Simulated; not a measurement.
# Energy cuts through the bands of monolayer Bi₂Te₂Se

A single sheet of Bi₂Te₂Se, cut from the crystal (space group R3̄m), with relaxed atoms (a = 4.282 Å in the plane). On the left, the states along lines of the zone; on the right, cuts at fixed wave vector, each scaled to its own maximum. Computed with r²SCAN (a plane-wave cutoff of 500 eV and 6 × 6 × 1 k-points). Zero is the highest filled state on the path.

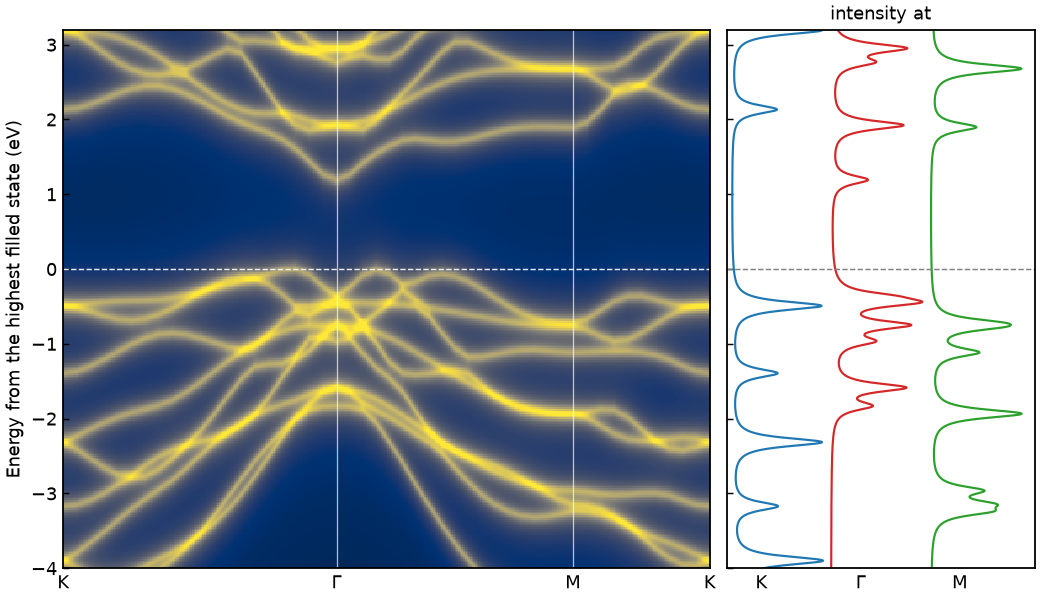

The highest filled state on the path lies between Γ and K, about 15 % of the way from Γ, the lowest empty one at Γ: an indirect gap of 1.19 eV, with 1.50 eV for the smallest vertical step, between Γ and M, about 11 % of the way from Γ. Read downwards, the filled peaks at K begin at −0.49 and −1.39 eV.

For this picture levels are drawn 140 meV wide (full width at half height), and joined by number between the computed points, so a crossing can look like a narrow gap; bright means much weight. Intensities here are pure spectral weight; light polarisation and matrix elements would change them. Photoemission itself sees only the part below zero. Gaps from this functional are too small as a rule. Spin–orbit coupling is left out; a second run with it takes the gap on the mesh from 1.36 to 0.57 eV.

Cost of the run (SCF, states at listed k-points, fields at the nuclei and DOS, r2SCAN, Bi2Te2Se, 5 atoms, k-mesh 6×6×1, cutoff 500 eV): 16 s of wall time on 4 threads of Intel Xeon Platinum 8488C (Sapphire Rapids), shared host.
